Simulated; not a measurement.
# Titanium: reflectivity from infrared to ultraviolet

Titanium (Ti), space group P6₃/mmc (No. 194), a = 2.950 Å and c = 4.680 Å. The response was computed with PBE, for independent particles, on a mesh of 18 × 18 × 9 k-points. The carriers enter as a Drude term with a damping of 0.05 eV, which is set by hand. The field points along the optic axis.

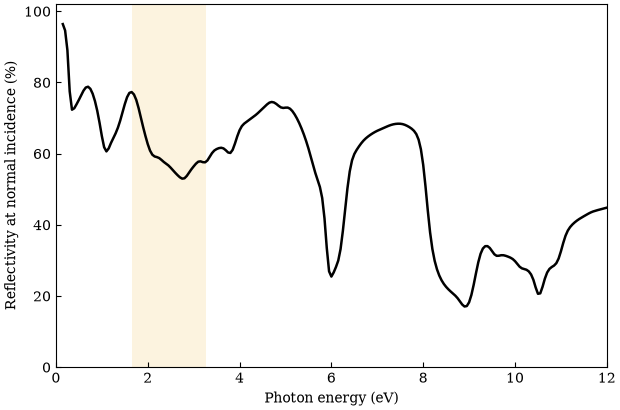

At 0.5 eV the metal reflects 75 % of the light. Within the visible range (shaded) the value runs between 53 and 77 %. The carriers alone would have a plasma energy of 3.8 eV; transitions between bands shape the curve as well.

Local fields are left out.

Run time: 21 s on 4 threads of Intel Xeon Platinum 8375C at 2.90GHz (Ice Lake), shared host (SCF and optical response, PBE, Ti, 2 atoms, k-mesh 12×12×7, cutoff 420 eV, dense mesh 18×18×9).
